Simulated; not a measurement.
C$_{2}$H$_{4}$Cu (charge +1): geometry relaxation

The run: geometry relaxation of C$_{2}$H$_{4}$Cu, charge +1. Method and program: RKS PBE-D4/def2-SVP.

Figures and captions count atoms from 1; the log counts them from 0 in places.

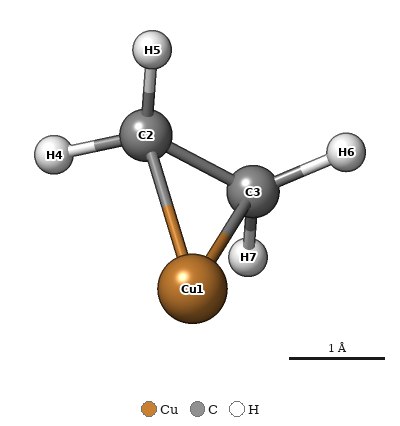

The input geometry (ball-and-stick view, seen at a tilt; atoms are numbered from 1 in the order of the input). Sticks mark near contacts.

Input:
```yaml
crystal:
  periodic: [false, false, false]
  atoms:
    - {symbol: Cu, position_ang: [0.065900, 0.142500, -1.776500]}
    - {symbol: C, position_ang: [0.670700, 0.054300, 0.219700]}
    - {symbol: C, position_ang: [-0.685000, -0.085300, 0.165800]}
    - {symbol: H, position_ang: [1.313400, -0.811300, 0.329300]}
    - {symbol: H, position_ang: [1.117400, 1.010300, 0.468600]}
    - {symbol: H, position_ang: [-1.338700, 0.755100, 0.366200]}
    - {symbol: H, position_ang: [-1.143600, -1.065700, 0.226800]}
basis:
  gaussian: {orbitals: def2-SVP}
total_charge: 1
hamiltonian: {xc: pbe, dispersion: d4}
relax: {f_tol: 0.03, max_steps: 250}
```

Machine: 4 threads of Arm Neoverse V1, 23 GiB of memory available, shared host.

Launch command:
```bash
dft run in.yaml --threads 4 --pin off --events-out ev --progress --plain --max-ram 9574MiB
```

Log:
```
Functional definition: PBE
  name "PBE"
  cite "Perdew, Burke & Ernzerhof, Phys. Rev. Lett. 77, 3865 (1996) doi:10.1103/PhysRevLett.77.3865"
  parent pbe
  parameter kappa = 0.804
  parameter beta = 0.06672455060314922
  exchange = pbe_x(kappa = kappa, mu = beta*pi^2/3)
  correlation = pbe_c(beta = beta)
932 factors; their error is unknown
mean field evaluation 1: about -46734.0941 eV, gradient 1.0e2 eV
mean field evaluation 2: about -46015.1965 eV, gradient 3.5e2 eV
mean field evaluation 4: about -46754.0056 eV, gradient 1.8e1 eV
mean field evaluation 8: about -46754.6115 eV, gradient 7.1e-1 eV
mean field evaluation 16: about -46754.5726 eV, gradient 5.1e-4 eV
mean field -46754.57256603 eV, -1718.1988504142 hartree, gradient 1.7e-6 eV, S^2 0.000000; 0 other end points of the search recorded, 0 dependent functions left out
the calculation of the forces begins
reference -46754.57264604 eV, -1718.1988533545 hartree; 22, 22 occupied and 57, 57 virtual orbitals, 932 factors
relax step   1: F+E_penalty+E_count = -46754.66144740 eV  Δ(F+E_penalty+E_count) = +0.000e0 eV  max|allowed force component| = 7.278e-1 eV/Å  Δτ_max = 0.0000 Å  (29 SCF iters, accepted)
these checks for a lower state are left out or cut short: starts, cluster_reference, orbital_swaps, neighbouring_geometries, increment
932 factors; their error is unknown
mean field -46754.63780258 eV, -1718.2012478131 hartree, gradient 7.7e-6 eV, S^2 0.000000; 0 other end points of the search recorded, 0 dependent functions left out
the calculation of the forces begins
reference -46754.63788191 eV, -1718.2012507286 hartree; 22, 22 occupied and 57, 57 virtual orbitals, 932 factors
relax step   2: F+E_penalty+E_count = -46754.72670156 eV  Δ(F+E_penalty+E_count) = -6.525e-2 eV  max|allowed force component| = 3.157e-1 eV/Å  Δτ_max = 0.0629 Å  (30 SCF iters, accepted)
these checks for a lower state are left out or cut short: starts, cluster_reference, orbital_swaps, neighbouring_geometries, increment
932 factors; their error is unknown
mean field evaluation 32: about -46754.6461 eV, gradient 8.1e-6 eV
mean field -46754.64612023 eV, -1718.2015534811 hartree, gradient 8.0e-6 eV, S^2 0.000000; 0 other end points of the search recorded, 0 dependent functions left out
the calculation of the forces begins
reference -46754.64620076 eV, -1718.2015564406 hartree; 22, 22 occupied and 57, 57 virtual orbitals, 932 factors
relax step   3: F+E_penalty+E_count = -46754.73476609 eV  Δ(F+E_penalty+E_count) = -8.065e-3 eV  max|allowed force component| = 2.368e-1 eV/Å  Δτ_max = 0.0377 Å  (32 SCF iters, accepted)
these checks for a lower state are left out or cut short: starts, cluster_reference, orbital_swaps, neighbouring_geometries, increment
932 factors; their error is unknown
mean field -46754.64982473 eV, -1718.2016896190 hartree, gradient 9.5e-6 eV, S^2 0.000000; 0 other end points of the search recorded, 0 dependent functions left out
the calculation of the forces begins
reference -46754.64990507 eV, -1718.2016925713 hartree; 22, 22 occupied and 57, 57 virtual orbitals, 932 factors
relax step   4: F+E_penalty+E_count = -46754.73855463 eV  Δ(F+E_penalty+E_count) = -3.789e-3 eV  max|allowed force component| = 4.671e-2 eV/Å  Δτ_max = 0.0109 Å  (31 SCF iters, accepted)
these checks for a lower state are left out or cut short: starts, cluster_reference, orbital_swaps, neighbouring_geometries, increment
932 factors; their error is unknown
mean field -46754.64985032 eV, -1718.2016905592 hartree, gradient 8.5e-5 eV, S^2 0.000000; 0 other end points of the search recorded, 0 dependent functions left out
the calculation of the forces begins
reference -46754.64993064 eV, -1718.2016935110 hartree; 22, 22 occupied and 57, 57 virtual orbitals, 932 factors
relax step   5: F+E_penalty+E_count = -46754.73858423 eV  Δ(F+E_penalty+E_count) = -2.960e-5 eV  max|allowed force component| = 5.675e-3 eV/Å  Δτ_max = 0.0010 Å  (20 SCF iters, accepted)
932 factors; their error is unknown
mean field evaluation 64: about -46754.6499 eV, gradient 2.3e-5 eV
```

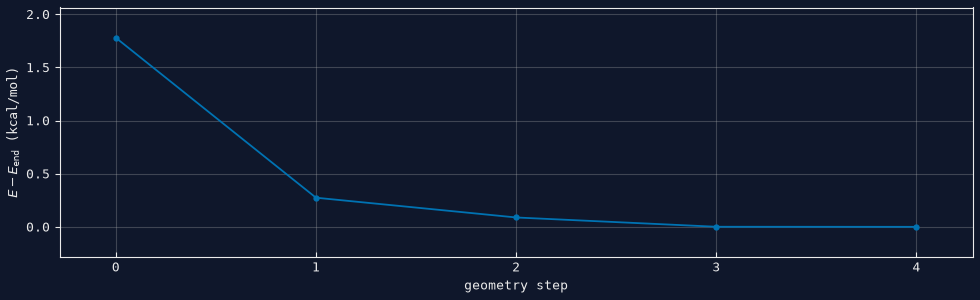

Progress of the relaxation, step by step (the first geometry is step 0 here and step 1 in the log).

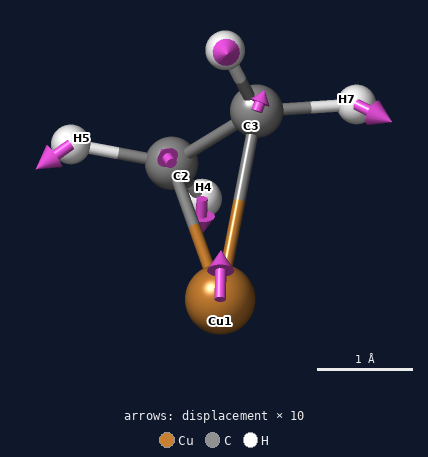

The starting structure with the displacements as pink arrows, magnified 10 times (ball-and-stick view, seen at a tilt). The two geometries are laid on each other by the best rigid fit. Over 4 geometry steps the energy falls by 1.78 kcal/mol. The largest force component goes from 0.73 to 0.0057 eV/Å. The atom that moves furthest after the best rigid fit is Cu1 (0.058 Å). By element the largest moves are Cu 0.058 Å, H 0.046 Å, C 0.028 Å. Distances before and after: C2–C3 1.364 → 1.391 Å, Cu1–C2 2.088 → 2.062 Å, C2–H4 1.084 → 1.106 Å. Among the angles that change: Cu1–C3–H6 107.7° → 105.4°. (Atoms are counted from 1 in the order of the input.)

```
mean field -46754.64985032 eV, -1718.2016905592 hartree, gradient 8.5e-5 eV, S^2 0.000000; 1 other end points of the search recorded, 0 dependent functions left out
the calculation of the forces begins
reference -46754.64993064 eV, -1718.2016935110 hartree; 22, 22 occupied and 57, 57 virtual orbitals, 932 factors
Total energy: -46754.73866455 eV, -1718.2049544220 hartree
Atom 0 at     0.059193     0.137611    -1.718753 Å, force    -0.000030    -0.000064     0.000815 eV/Å
Atom 1 at     0.683916     0.054510     0.244057 Å, force    -0.005675    -0.000729    -0.001084 eV/Å
Atom 2 at    -0.698654    -0.088893     0.184977 Å, force     0.005575     0.000847    -0.000655 eV/Å
Atom 3 at     1.346663    -0.829015     0.304876 Å, force     0.001294     0.000209     0.000155 eV/Å
Atom 4 at     1.146934     1.038279     0.447448 Å, force     0.001103    -0.000029     0.000390 eV/Å
Atom 5 at    -1.368845     0.777342     0.340006 Å, force    -0.001211    -0.000233     0.000046 eV/Å
Atom 6 at    -1.169106    -1.089934     0.197288 Å, force    -0.001056    -0.000001     0.000334 eV/Å
Dipole moment:     0.006000     0.013961    -0.174364 e Å
```

Trajectory as extended XYZ (Å, eV, eV/Å), 5 frames, from step=1 to step=5:
```
7
Properties=species:S:1:pos:R:3:forces:R:3 step=1 energy=-46754.66145
Cu    0.0659    0.1425   -1.7765   -0.0181  -0.0250   0.3060
C     0.6707    0.0543    0.2197    0.4740   0.0811   0.0385
C    -0.6850   -0.0853    0.1658   -0.4708  -0.0861  -0.0374
H     1.3134   -0.8113    0.3293    0.4990  -0.6463  -0.1126
H     1.1174    1.0103    0.4686    0.3523   0.7278  -0.0107
H    -1.3387    0.7551    0.3662   -0.4947   0.6671  -0.0372
H    -1.1436   -1.0657    0.2268   -0.3417  -0.7187  -0.1465
7
Properties=species:S:1:pos:R:3:forces:R:3 step=2 energy=-46754.72670
Cu    0.0628    0.1375   -1.7139   -0.0112  -0.0096   0.1126
C     0.6788    0.0518    0.2675    0.2494   0.0624  -0.2642
C    -0.6962   -0.0904    0.2118   -0.2264  -0.0161  -0.3157
H     1.3503   -0.8240    0.2906    0.0093  -0.0831   0.1095
H     1.1507    1.0363    0.4323   -0.0049   0.0576   0.1214
H    -1.3727    0.7741    0.3272   -0.0164   0.0694   0.1231
H    -1.1736   -1.0854    0.1844    0.0001  -0.0806   0.1132
7
Properties=species:S:1:pos:R:3:forces:R:3 step=3 energy=-46754.73477
Cu    0.0600    0.1380   -1.7230   -0.0011   0.0001  -0.0031
C     0.6883    0.0557    0.2342   -0.2368  -0.0332   0.1056
C    -0.7025   -0.0885    0.1747    0.2227   0.0137   0.1304
H     1.3532   -0.8284    0.3110   -0.0726   0.0479  -0.0560
H     1.1535    1.0382    0.4536   -0.0617  -0.0531  -0.0637
H    -1.3761    0.7757    0.3460    0.0805  -0.0412  -0.0607
H    -1.1764   -1.0908    0.2034    0.0690   0.0658  -0.0524
7
Properties=species:S:1:pos:R:3:forces:R:3 step=4 energy=-46754.73856
Cu    0.0594    0.1376   -1.7183   -0.0002   0.0005  -0.0073
C     0.6835    0.0545    0.2437    0.0467   0.0047   0.0101
C    -0.6983   -0.0888    0.1848   -0.0454  -0.0057   0.0045
H     1.3474   -0.8285    0.3048   -0.0096   0.0022  -0.0020
H     1.1477    1.0379    0.4475   -0.0086  -0.0039  -0.0026
H    -1.3697    0.7768    0.3400    0.0090  -0.0007  -0.0014
H    -1.1700   -1.0895    0.1975    0.0083   0.0028  -0.0013
7
Properties=species:S:1:pos:R:3:forces:R:3 step=5 energy=-46754.73858
Cu    0.0592    0.1376   -1.7188    0.0000  -0.0001   0.0008
C     0.6839    0.0545    0.2441   -0.0057  -0.0007  -0.0011
C    -0.6987   -0.0889    0.1850    0.0056   0.0008  -0.0007
H     1.3467   -0.8290    0.3049    0.0013   0.0002   0.0002
H     1.1469    1.0383    0.4474    0.0011   0.0000   0.0004
H    -1.3688    0.7773    0.3400   -0.0012  -0.0002   0.0000
H    -1.1691   -1.0899    0.1973   -0.0011   0.0000   0.0003
```

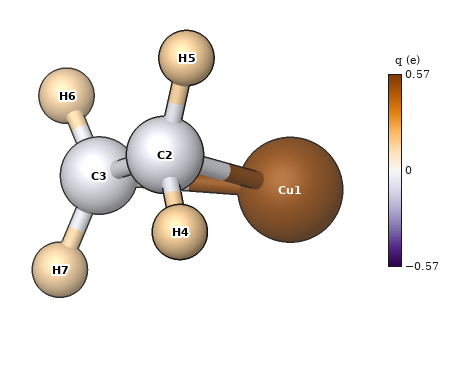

Mulliken charges, as the colour of each atom (ball-and-stick view, seen at a tilt; atoms are numbered from 1 in the order of the input; Mulliken charges depend strongly on the basis). By element: Cu +0.54, C −0.05 and H +0.14 e.

Results in brief:

```csv
quantity,value
outcome,converged
total energy,−46754.7387 eV
mean-field energy,−46754.6499 eV
dispersion energy,−0.0887 eV
SCF solution under orbital rotations,stable
largest force (length of the vector) at the end,0.006 eV/Å
wall time,4.6 s (CPU time 16 s)
peak memory,0.13 GiB
```
